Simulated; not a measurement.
## Single-point calculation, with input and output: C2H5BSi

System: C2H5BSi.
Method: RHF-CCSD(T), frozen core/def2-TZVPP.

The geometry comes from this level: PBE0-D4/def2-TZVP.

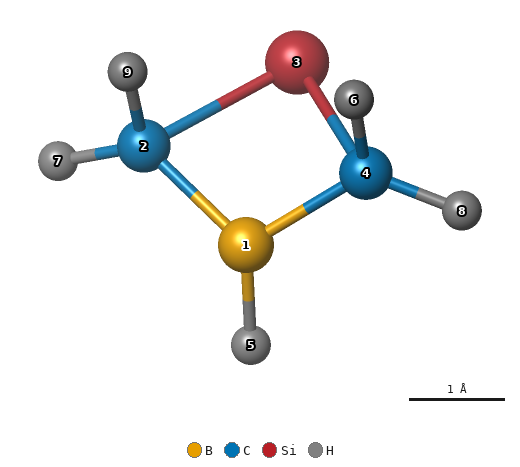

Figure 1. The structure (ball-and-stick view, seen at a tilt; atoms are numbered from 1 in the order of the input). Bond lengths as drawn: B–C 1.53 Å, B–H 1.20 Å, C–H 1.09 to 1.10 Å and C–Si 1.95 Å.

Input:
```yaml
crystal:
  periodic: [false, false, false]
  atoms:
    - {symbol: B, position_ang: [-0.424716, 0.800728, -0.372558]}
    - {symbol: C, position_ang: [0.462406, 0.488768, -1.581312]}
    - {symbol: Si, position_ang: [0.277976, -1.264889, -0.752767]}
    - {symbol: C, position_ang: [0.046011, -0.087981, 0.782451]}
    - {symbol: H, position_ang: [-1.572109, 1.131379, -0.494003]}
    - {symbol: H, position_ang: [1.128788, -0.083504, 0.999319]}
    - {symbol: H, position_ang: [0.241202, 0.718596, -2.618396]}
    - {symbol: H, position_ang: [-0.515871, -0.329886, 1.678594]}
    - {symbol: H, position_ang: [1.553269, 0.504313, -1.410256]}
basis:
  gaussian: {orbitals: def2-TZVPP}
correlation: {method: ccsd_t}
```

Launched with:
```bash
dft run in.yaml --threads 2 --pin off --events-out ev --progress --plain --max-ram 4352MiB
```

Output:
```
Functional definition: HF
  name "HF"
  cite "Fock, Z. Phys. 61, 126 (1930) doi:10.1007/BF01340294"
  parent pbe
  exchange = exact_x
  correlation = 0
1190 factors; integrals over basis functions are off by at most 1.2e-3 eV
mean field evaluation 1: about -10668.6270 eV, gradient 4.0e1 eV
mean field evaluation 2: about -10668.8374 eV, gradient 4.0e1 eV
mean field evaluation 4: about -10673.4088 eV, gradient 3.6e0 eV
mean field evaluation 8: about -10673.4875 eV, gradient 2.1e-1 eV
mean field evaluation 16: about -10673.4879 eV, gradient 2.1e-6 eV
mean field -10673.48790278 eV, -392.2434456773 hartree, gradient 2.1e-6 eV, S^2 0.000000; 0 other end points of the search recorded, 0 dependent functions left out; unrestricted orbitals would lower it
8 core orbitals not correlated: weight in the atoms' cores, before any rotation towards them, 1.000 or more for the frozen orbitals, at most 0.000 for the correlated occupied ones
reference -10673.48790278 eV, -392.2434456773 hartree; 10, 10 occupied and 187, 187 virtual orbitals, 1190 factors
second order -14.83075455 eV of doubles, -0.00000000 eV of singles
cycle   1  -15.39353245 eV  change   -5.6e-1 eV  update   9.5e-2
cycle   2  -15.82413917 eV  change   -4.3e-1 eV  update   3.1e-2
cycle   3  -15.90742634 eV  change   -8.3e-2 eV  update   1.6e-2
cycle   4  -15.89729488 eV  change    1.0e-2 eV  update   4.9e-3
cycle   5  -15.89664864 eV  change    6.5e-4 eV  update   2.2e-3
cycle   6  -15.89666635 eV  change   -1.8e-5 eV  update   7.5e-4
cycle   7  -15.89644629 eV  change    2.2e-4 eV  update   3.6e-4
cycle   8  -15.89657188 eV  change   -1.3e-4 eV  update   1.9e-4
cycle   9  -15.89659212 eV  change   -2.0e-5 eV  update   9.9e-5
cycle  10  -15.89654231 eV  change    5.0e-5 eV  update   4.1e-5
cycle  11  -15.89657371 eV  change   -3.1e-5 eV  update   1.7e-5
cycle  12  -15.89657171 eV  change    2.0e-6 eV  update   6.3e-6
```

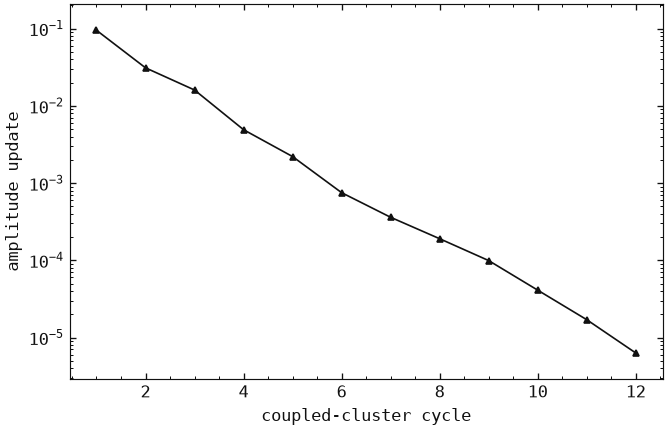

Figure 2. Convergence of the coupled-cluster equations: amplitude update against the coupled-cluster cycle. The residual falls at every step.

```
perturbative correction -0.76074925 eV, -0.0279570192 hartree
Total energy: -10690.14522374 eV, -392.8555909317 hartree
```

Results in brief:

| quantity | value |
| --- | --- |
| outcome | converged |
| total energy | −10690.1452 eV |
| mean-field energy | −10673.4879 eV |
| CCSD correlation | −15.8966 eV |
| (T) correction | −0.7607 eV |
| T1 diagnostic | 0.015 |
| SCF solution under orbital rotations | stable within restricted orbitals |
| hardware | 2 threads of Arm Neoverse V2, 23 GiB of memory available, shared host |
| wall time | 55 s (CPU time 1.8 min) |
| peak memory | 2.6 GiB |
